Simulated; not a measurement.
## CO2: single-point calculation

System: CO2 (molecule in a box, 6 atoms in the cell).
Method: DFT PBE+D3(BJ), scalar-relativistic, plane waves, PAW, no spin polarisation.

The structure derives from an entry of the Crystallography Open Database. It belongs to a series of runs on one base structure; here: the molecular layer at its places in the relaxed adsorbed structure. Figures and captions count atoms from 1; the log counts them from 0 in places.

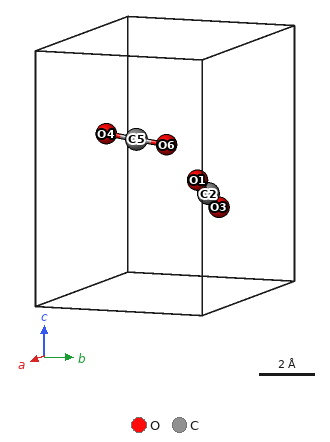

The input geometry (ball-and-stick view of the cell of the calculation, with the vacuum cut short, seen slightly off an axis; atoms are numbered from 1 in the order of the input).

Input
```yaml
crystal:
  lattice:
    - [9.2158675514, 0.0, 0.0]
    - [0.0, 6.5166024401, 0.0]
    - [0.0, 0.0, 22.6079337757]
  atoms:
    - { symbol: O, position: [0.0083437397, 0.7944725872, 0.6693385477] }
    - { symbol: C, position: [-0.0984033095, 0.8021257386, 0.6416716708] }
    - { symbol: O, position: [-0.2053378397, 0.8083988687, 0.6135156229] }
    - { symbol: O, position: [0.7530152353, 1.1094617605, 0.7210125167] }
    - { symbol: C, position: [0.7478057166, 1.287194233, 0.714103119] }
    - { symbol: O, position: [0.7424973676, 1.4652834536, 0.7077080957] }
basis:
  ecutwfc: 420
kpoints:
  mp_grid: { grid: [2, 3, 1] }
hamiltonian:
  xc: pbe
  dispersion: d3bj
scf:
  occupations: { method: gaussian, width: 0.05 }
output:
  forces: true
  eigenvalues: true
  write_density: true
  volumetric_format: npy
efield:
  axis: 3
  dipole_correction: true
  ramp_width: 0.04
```

Launched with:
```bash
dft run input.yaml --threads 4 --pin off --max-ram 10240MiB --backend cpu --events-out ev --progress --plain --runs-dir out
```

Output
```
Engine: dft, x86_64-unknown-linux-gnu
Pseudopotentials: kind: paw
Pseudopotential: O, paw, valence charge 6, recommended cutoff 420 eV (normal), O.paw
Pseudopotential: C, paw, valence charge 4, recommended cutoff 420 eV (normal), C.paw
Functional definition: PBE
  parameter kappa = 0.804
  parameter beta = 0.06672455060314922
  exchange = pbe_x(kappa = kappa, mu = beta*pi^2/3)
  correlation = pbe_c(beta = beta)
Crystal: 6 atoms, lattice volume = 1357.745 Å³
Basis set: ecut = 420 eV, 26541 PW (Γ), exchange–correlation on 128×90×320 points (8 copies of the dense FFT grid, shifted against one another)
Bands: 22, of which v1, the nominal top of the filled ones, is band 16 counted from 1 (15 counted from 0)
Symmetry: 1 space group operations
Space group: P1 (ITA 1), of the structure as read, at distance tolerance 1.1e-4 Å
k-points: 4 of 6 (time reversal used)
Non-local potential: O, projectors of the file, l = 0: 2, l = 1: 2, l = 2: 1
Non-local potential: C, projectors of the file, l = 0: 2, l = 1: 2, l = 2: 1
PAW form: soft (Blöchl's): semilocal exchange-correlation on the pseudo side does not see the compensation charge
PAW one-centre angular grid: O, 110 points (default); XC on 64 Gauss nodes
PAW one-centre angular grid: C, 110 points (default); XC on 64 Gauss nodes
Initial density: superposition of atomic densities (neutral atoms: chi_scale 0, normalization atom), corrected by the library's trained network
Initial wavefunctions: pseudopotential atomic-orbital guess
Functional: x = pbe(κ = 0.804, μ = 0.2195149727645171), c = pbe(β = 0.06672455060314922)
SCF iter   1: F=—  HF=-2769.813682 eV  |F-HF|=—  |Δ(HF+E_count)|=         —  Δρ=2.27e-3  dr2=8.75e-2  ethr=1.77e-3  p=-0.057 e·Å  D=-7.62e-3 V/Å  ΔV_dip=0.17 eV  dr2_dipole=7.21e-4  V_vac-E_F(+/−)=5.32/5.14 eV  ⟨swp⟩=8.0  Hψ=565  notcnv=0
efield: sawtooth ramp at fractional position 0.1473 (placed from the atoms, in the widest stretch of the axis that holds none; the zero of the levels goes with the place), width 0.0400; the density the first Hamiltonian is built on has a dipole p = -0.057 e·Å; the dipole correction subtracts the counter field D = -7.62e-3 V/Å, which shifts the + side's vacuum level by +0.17 eV against the − side's; the planar-averaged density in the ramp window peaks in size at 9.0e-7 e/Å³
preconditioner: auto → Resta (q_TF=auto, 1.461 Å⁻¹)  ε∞=1.2  [insulator: Δε(μ)=7.330 eV  Ē_g=11.121 eV  σ=0.050 eV  W_gap=1.00  n_scr=76 (ndim 8)  ℏωp=4.9 eV  f_vac=0.898  D(μ)=0.00/eV (n_scr^D=0)  ε∞_Penn≈1.2  vacuum switching on, ρ_ref=9.0e-3 e/Å³]
SCF iter   2: F=—  HF=-2769.797371 eV  |F-HF|=—  |Δ(HF+E_count)|=   1.63e-2  Δρ=1.56e-3  dr2=2.25e-2  ethr=2.73e-4  p=-0.007 e·Å  D=-9.45e-4 V/Å  ΔV_dip=0.02 eV  dr2_dipole=1.26e-4  V_vac-E_F(+/−)=5.22/5.19 eV  ⟨swp⟩=3.2  Hψ=225  notcnv=0  defer=5
SCF iter   3: F=—  HF=-2769.793368 eV  |F-HF|=—  |Δ(HF+E_count)|=   4.00e-3  Δρ=4.95e-4  dr2=2.65e-3  ethr=7.02e-5  p=0.006 e·Å  D=8.10e-4 V/Å  ΔV_dip=-0.02 eV  dr2_dipole=5.11e-5  V_vac-E_F(+/−)=5.22/5.24 eV  ⟨swp⟩=2.0  Hψ=162  notcnv=0  defer=5
SCF iter   4: F=—  HF=-2769.793799 eV  |F-HF|=—  |Δ(HF+E_count)|=   4.31e-4  Δρ=1.67e-4  dr2=2.60e-4  ethr=8.28e-6  p=0.024 e·Å  D=3.16e-3 V/Å  ΔV_dip=-0.07 eV  dr2_dipole=3.83e-6  V_vac-E_F(+/−)=5.17/5.25 eV  ⟨swp⟩=2.8  Hψ=147  notcnv=0  defer=5
SCF iter   5: F=—  HF=-2769.793998 eV  |F-HF|=—  |Δ(HF+E_count)|=   1.99e-4  Δρ=1.12e-4  dr2=1.64e-4  ethr=8.12e-7  p=0.030 e·Å  D=4.00e-3 V/Å  ΔV_dip=-0.09 eV  dr2_dipole=2.18e-7  V_vac-E_F(+/−)=5.16/5.25 eV  ⟨swp⟩=2.0  Hψ=145  notcnv=0  defer=5
SCF iter   6: F=—  HF=-2769.793976 eV  |F-HF|=—  |Δ(HF+E_count)|=   2.19e-5  Δρ=2.12e-5  dr2=2.14e-6  ethr=5.13e-7  p=0.031 e·Å  D=4.14e-3 V/Å  ΔV_dip=-0.09 eV  dr2_dipole=3.51e-9  V_vac-E_F(+/−)=5.16/5.25 eV  ⟨swp⟩=2.0  Hψ=115  notcnv=0  defer=5
SCF iter   7: F=—  HF=-2769.794010 eV  |F-HF|=—  |Δ(HF+E_count)|=   3.43e-5  Δρ=6.14e-6  dr2=3.90e-7  ethr=6.69e-9  p=0.031 e·Å  D=4.12e-3 V/Å  ΔV_dip=-0.09 eV  dr2_dipole=1.23e-11  V_vac-E_F(+/−)=5.16/5.25 eV  ⟨swp⟩=2.0  Hψ=147  notcnv=0  defer=5
SCF iter   8: F=-2769.794010 eV  HF=-2769.794010 eV  |F-HF|=4.62e-8  |Δ(HF+E_count)|=   3.52e-8  Δρ=2.59e-6  dr2=6.24e-8  ethr=3.13e-10  p=0.031 e·Å  D=4.12e-3 V/Å  ΔV_dip=-0.09 eV  dr2_dipole=1.61e-10  V_vac-E_F(+/−)=5.16/5.25 eV  ⟨swp⟩=14.0  Hψ=507  notcnv=0
SCF 1 converged in 8 iterations: F = -2769.794010 eV  dr2 = 6.24e-8
  greatest PAW one-centre occupation: 0.885 electrons in one spin orbital (limit 2), on the O atom at site 0 (counted from 0), in its partial waves of l = 0
SCF converged after 8 iterations
Free energy (F): -2769.794010 eV
Harris-Foulkes:  -2769.794010 eV  (|F-HF|=4.62e-8)
Internal energy: -2769.794010 eV  (E = F + TS)
E sigma→0 (E₀):  -2769.794010 eV
Fermi energy:    -4.776192 eV
Dipole field:    D = 0.004114 V/Å  (p = 0.030867 e·Å, saw-weighted, corrected)
Work function:   Φ+ = 5.1578 eV   Φ− = 5.2508 eV
Levels:          The Fermi level and band energies are counted from a zero that moves with the ramp; work functions are not
--- Per-component energies (eV) ---
  E_band       = -494.717912
  E_kinetic    = 869.350645
  E_local      = -8643.158023  (includes V_loc(G=0)·N_el)
  E_nonlocal   = 249.797613
  E_hartree    = 3834.998331
  E_xc         = -382.573948
  E_vxc        = -483.476408  (∫ρ·V_xc dr)
  E_paw        = -831.418129  (= ΣΔE_a)
  E_vpaw       = -157.204378  (= ΣTr[D̂ρ^β])
  E_aug_tail   = 0.009766  (compensation charges beyond the density's cutoff)
  E_efield     = 0.000063  (sawtooth field / dipole correction)
  E_vefield    = -0.031503  (∫n·V_field dr)
  E_ewald      = 2133.308777
  E_disp       = -0.109106  (pairwise vdW)
  E_smearing   = -0.000000  (= −TS)
  E_closure    = -0.000000  (closes the sum)
  Σ components = -2769.794010   (vs F -2769.794010, Δ=0.00e0)
--- Forces (eV/Å), atoms counted from 1 ---
  atom   1  O      0.29282353     0.01294670     0.18195221
  atom   2  C     -0.61604595    -0.05109273    -0.36158300
  atom   3  O      0.32299742     0.03743772     0.13154895
  atom   4  O      0.00737824    -0.04451545    -0.00666083
  atom   5  C     -0.01246758     0.09174910     0.07041424
  atom   6  O      0.00528240    -0.04637423    -0.01565430
  max |Σ_I F_I| component: 1.51e-4 eV/Å
--- Band table (eV) ---
  k-point 0: bands = ["-28.8412", "-28.4830", "-27.8505", "-27.4833", "-13.6592", "-13.2363", "-12.5218", "-12.4385", "-12.3890", "-12.0657", "-11.9640", "-11.9561", "-8.8204", "-8.7914", "-8.4351", "-8.4096", "-1.1523", "-0.3160", "-0.2235", "0.0903", "0.1443", "0.2338"]
  k-point 1: bands = ["-28.8389", "-28.4863", "-27.8498", "-27.4832", "-13.6231", "-13.2399", "-12.5724", "-12.4695", "-12.3856", "-12.0683", "-11.9611", "-11.9107", "-8.8212", "-8.8063", "-8.4492", "-8.4006", "-0.7364", "-0.2781", "-0.2004", "0.1314", "0.1566", "0.3312"]
  k-point 2: bands = ["-28.8412", "-28.4830", "-27.8505", "-27.4833", "-13.6592", "-13.2362", "-12.5218", "-12.4385", "-12.3890", "-12.0657", "-11.9640", "-11.9561", "-8.8204", "-8.7913", "-8.4350", "-8.4096", "-1.0327", "-0.3221", "-0.2245", "0.0345", "0.1455", "0.2045"]
  k-point 3: bands = ["-28.8389", "-28.4863", "-27.8498", "-27.4832", "-13.6231", "-13.2398", "-12.5725", "-12.4694", "-12.3855", "-12.0683", "-11.9611", "-11.9107", "-8.8212", "-8.8063", "-8.4492", "-8.4006", "-0.6221", "-0.2802", "-0.2016", "0.1386", "0.1595", "0.2975"]
```

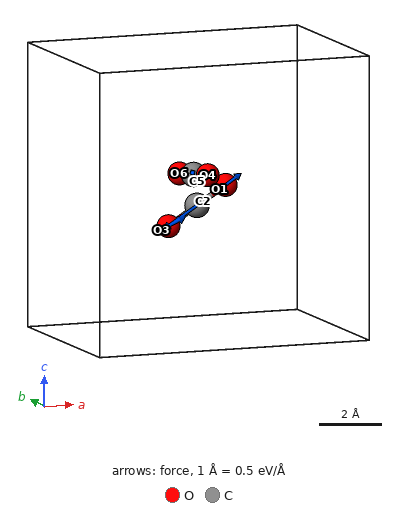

Forces on the atoms as blue arrows (ball-and-stick view of the cell of the calculation, with the vacuum cut short, seen slightly off an axis; atoms are numbered from 1 in the order of the input); the smallest are left out. The largest act on C2 (0.72 eV/Å); O3 (0.35 eV/Å); O1 (0.34 eV/Å). The geometry is not a stationary point of this energy.

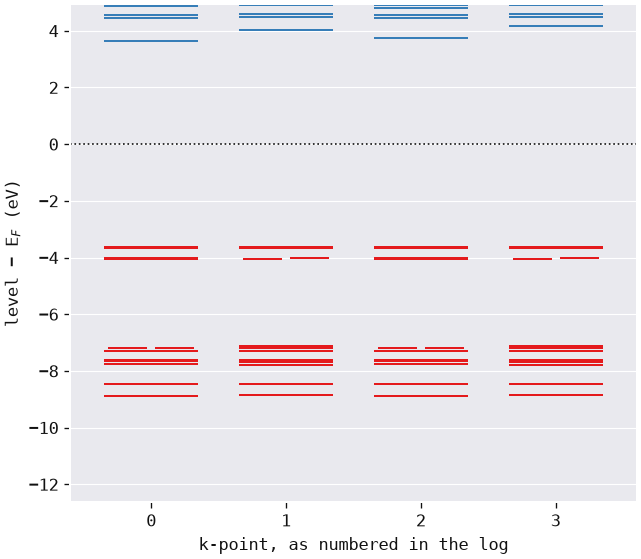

Kohn–Sham levels near the Fermi level (dotted) at the few k-points that the log prints; levels within 0.02 eV of each other stand side by side. Among these points the highest filled and lowest empty levels are 7.25 eV apart, which is the gap on the mesh.

Key numbers

- outcome: converged
- electrons treated: 32
- free energy: −2769.7940 eV
- Fermi energy: −4.776 eV
- gap on the k-point mesh: 7.25 eV
- largest force (length of the vector): 0.716 eV/Å
- hardware: 4 threads of Intel Xeon (Sapphire Rapids), 32 GiB of memory available, shared host
- wall time: 4.4 s (CPU time 14 s)
- peak memory: 1.2 GiB
